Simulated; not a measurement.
## Single-point calculation of C$_{2}$H$_{2}$B (charge −1)

The run: single-point calculation of C$_{2}$H$_{2}$B, charge −1. Method and program: RKS wB97M-V/def2-TZVPPD.

The geometry comes from this level: PBE0-D4/def2-TZVPD.

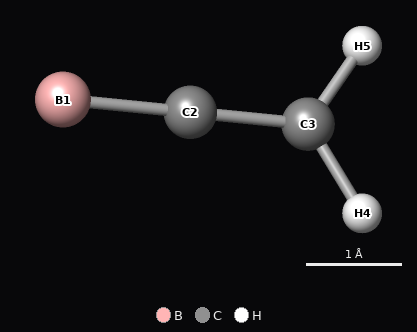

**Figure 1.** The structure (ball-and-stick view, seen at a tilt; atoms are numbered from 1 in the order of the input). Bond lengths as drawn: B–C 1.43 Å, C–C 1.32 Å and C–H 1.10 Å.

## The input
```yaml
crystal:
  periodic: [false, false, false]
  atoms:
    - {symbol: B, position_ang: [1.103868, -1.462180, 1.231228]}
    - {symbol: C, position_ang: [0.390642, -0.517376, 0.435618]}
    - {symbol: C, position_ang: [-0.268610, 0.355890, -0.299723]}
    - {symbol: H, position_ang: [-0.887715, 0.074889, -1.164559]}
    - {symbol: H, position_ang: [-0.255689, 1.439521, -0.110586]}
basis:
  gaussian: {orbitals: "def2-TZVPPD.json"}
total_charge: -1
hamiltonian: {xc: {name: wB97M-V}}
```

Machine: 2 threads of Arm Neoverse V1, 23 GiB of memory available, shared host.

Launch command:
```bash
dft run in.yaml --threads 2 --pin off --events-out ev --progress --plain --max-ram 4352MiB
```

## The program's output
```
Functional definition: wB97M-V
  name "wB97M-V"
  cite "Mardirossian & Head-Gordon, J. Chem. Phys. 144, 214110 (2016) doi:10.1063/1.4952647"
  cite "Becke, J. Chem. Phys. 107, 8554 (1997) doi:10.1063/1.475007"
  cite "Vydrov & Van Voorhis, J. Chem. Phys. 133, 244103 (2010) doi:10.1063/1.3521275"
  # Of w^i u^j: cxij and so on, Table III.
  parameter omega = 0.3/bohr
  parameter cx = 0.15
  parameter cx01 = 1.007
  parameter cx10 = 0.259
  parameter css00 = 0.443
  parameter css04 = -1.437
  parameter css10 = -4.535
  parameter css20 = -3.390
  parameter css43 = 4.278
  parameter cos00 = 1.000
  parameter cos10 = 1.358
  parameter cos20 = 2.924
  parameter cos21 = -8.812
  parameter cos60 = -1.390
  parameter cos61 = 9.142
  parameter b = 6.0
  parameter c = 0.01
  gx(w, u) = 1 - cx + cx01*u + cx10*w
  gss(w, u) = css00 + css04*u^4 + css10*w + css20*w^2 + css43*w^4*u^3
  gos(w, u) = cos00 + cos10*w + (cos20 + cos21*u)*w^2 + (cos60 + cos61*u)*w^6
  exchange = spin_sum(e_x_unif_sr(omega)*gx(b97_w, b97_u_x)) + cx*exact_x_sr(omega) + exact_x_lr(omega)
  correlation = spin_sum(e_c_pw_mod_same_spin*gss(b97_w, b97_u_same))
      + integral(e_c_pw_mod_opposite_spin*gos(b97_w_opposite, b97_u_opposite)) + vv10(b, c)
631 factors; their error is unknown
207 factors; integrals over basis functions are off by at most 2.3e-5 eV
mean field evaluation 1: about -2777.3230 eV, gradient 2.0e1 eV
mean field evaluation 2: about -2777.8104 eV, gradient 2.0e1 eV
mean field evaluation 4: about -2778.8489 eV, gradient 1.0e0 eV
mean field evaluation 8: about -2778.8507 eV, gradient 4.1e-1 eV
mean field evaluation 16: about -2778.8510 eV, gradient 5.6e-5 eV
mean field -2778.85102191 eV, -102.1208914823 hartree, gradient 5.6e-5 eV, S^2 0.000000; 0 other end points of the search recorded, 0 dependent functions left out
reference -2778.85107352 eV, -102.1208933790 hartree; 10, 10 occupied and 135, 135 virtual orbitals, 631 factors
Total energy: -2778.85107352 eV, -102.1208933790 hartree
```

## Summary

```csv
quantity,value
outcome,converged
total energy,−2778.8511 eV
SCF solution under orbital rotations,stable
wall time,5 s (CPU time 9.7 s)
peak memory,0.33 GiB
```
